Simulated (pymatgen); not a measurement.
# X-ray and neutron powder patterns of KSb₄F₁₃

KSb₄F₁₃, tetragonal, space group I4̄ (No. 82), with a = 9.423 Å and c = 6.338 Å (computed by DFT). The two patterns below are simulations from the same structure, for Cu Kα radiation (1.5418 Å) and neutrons of 1.225 Å (without magnetic scattering). The axis Q = 4π sin θ/λ doesn’t depend on the wavelength, so lines of the same planes stand at the same place.

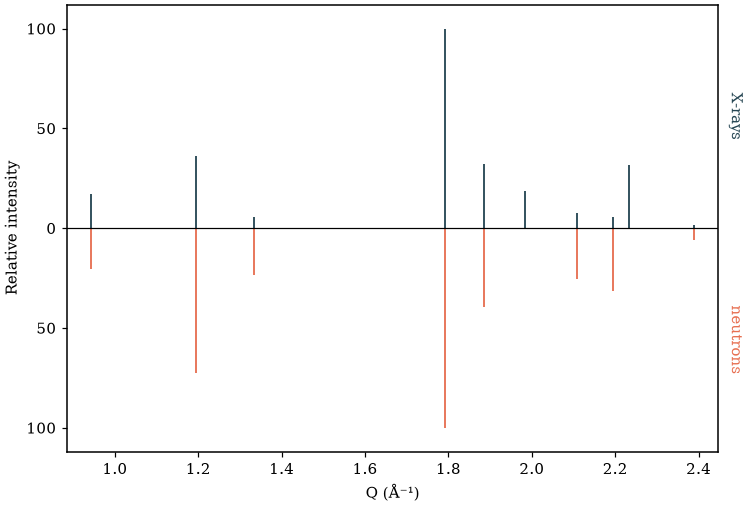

(121), at d = 3.509 Å, is the strongest line with both in the range shown. (101) goes from 36 % with X-rays to 72 % with neutrons. X-rays scatter from electrons, so Sb with 51 of them outweighs F with 9, and the atoms' scattering falls off towards high Q. Neutrons scatter from nuclei, without such a fall-off, and with scattering lengths that have nothing to do with the number of electrons: 5.6 fm for Sb, 3.7 fm for K and 5.7 fm for F. Both patterns are scaled to their strongest line in the range shown; lines under about 0.5 % are missing. The structure is taken as given: this run doesn't tell whether it is the form that the compound takes at room conditions.

Run times and hardware (pymatgen, KSb4F13), all on 1 thread of Arm Neoverse V1, shared host:

| run | wall time |
| --- | --- |
| X-ray powder pattern | 1.5 s |
| neutron powder pattern | 1.5 s |
